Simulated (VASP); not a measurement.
# Where the states of CaFe₂P₂ lie

CaFe₂P₂ in the tetragonal space group I4/mmm; a = 3.808 Å and c = 10.024 Å. An SCAN calculation by VASP (9 × 9 × 9 k-points). Moments: Fe 1.1 μB, half of them up and half down, so that they cancel. Other orders can lie lower. The curves are smoothed (Gaussian, σ = 0.1 eV). Projections count the spheres around the atoms, so they don't add up to the total; percentages are shares of the projected part. Zero is the Fermi level.

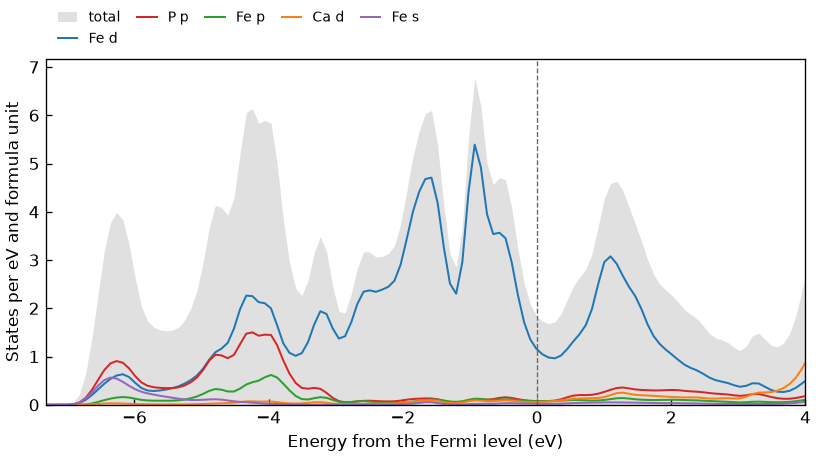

At the Fermi level lie 1.8 states per eV and formula unit, mainly Fe d (82 %). From the Fermi level filled states run without a break down to −6.7 eV; the lowest 1 eV of this range is a mix of P p (38 %), Fe d (26 %) and Fe s (24 %). The highest peak of filled states in the plot, at about −0.9 eV, is almost purely Fe d (93 %).

Measured cost: 2.5 min on 8 MPI ranks of Intel Xeon 6975P-C (Granite Rapids), shared host (VASP, SCF and DOS, SCAN, spin-polarised, CaFe2P2, 5 atoms, k-mesh 9×9×9, cutoff 400 eV).
